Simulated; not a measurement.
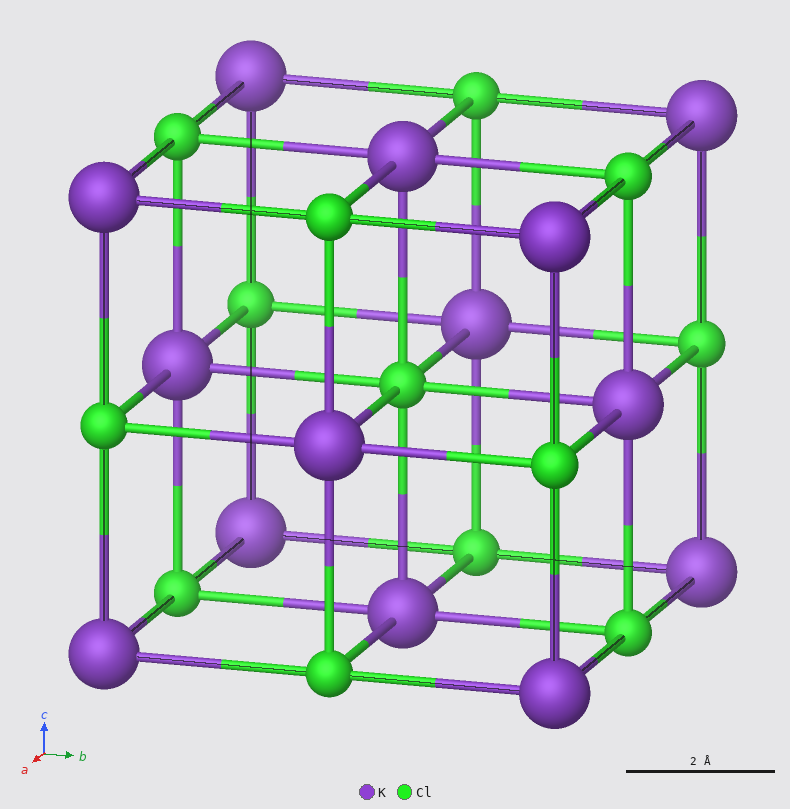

Crystal structure, ball-and-stick style, seen slightly off an axis. The conventional unit cell is outlined; an atom on or near a face, edge or corner is repeated at each equivalent position. Cell: a = 6.45 Å, b = 6.45 Å, c = 6.45 Å, α = 90.00°, β = 90.00°, γ = 90.00°.

The structure comes from a measured structure from the Crystallography Open Database, scaled to 99.2 % of the listed volume. The atoms were relaxed in a fixed cell with DFT, PAW plane waves, r2SCAN.

Describe the arrangement of the atoms.

Its composition is KCl. It belongs to space group Fm-3m (No. 225) and has a face-centred cubic lattice. Type of structure: rock salt (NaCl type). In the cell are 4 K, 4 Cl, which makes 4 formula units. The neighbours of K are six Cl in an octahedral arrangement at about 3.2 Å. Cl is linked to six K in an octahedral arrangement at about 3.2 Å. The bonds build a three-dimensional framework.

The numbers come from DFT, PAW plane waves, r2SCAN, using a cutoff energy of 500 eV, k-points about 0.24 Å⁻¹ apart, Gaussian smearing of 0.018 eV, no spin polarisation.

Is it conducting or gapped at this level?

An insulator at this level, with a gap of 5.58 eV on the k-mesh.

What are the atomic charges by Bader's partition?

K +0.87 e; Cl -0.87 e.

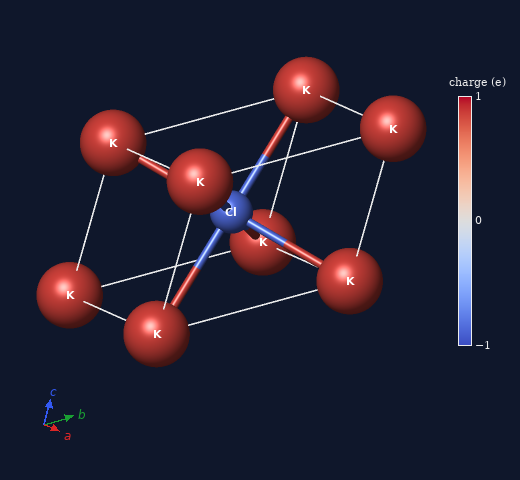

The atoms coloured by those charges. The run's cell of 2 atoms is drawn, so axes and origin can differ from the first picture.

Is the structure in equilibrium?

No. All forces vanish to within 0.01 eV/Å. The pressure is -1.2 GPa, so the cell would contract.

Run time: the run behind this (2 atoms in its input) took 7.4 s of wall time on 2 threads of Arm Neoverse V1. Launch command: `dft run input.yaml --threads 2 --pin off --max-ram 3584MiB --backend cpu --events-out ev --progress --plain --runs-dir out`. The host was shared, and the program was a development build.
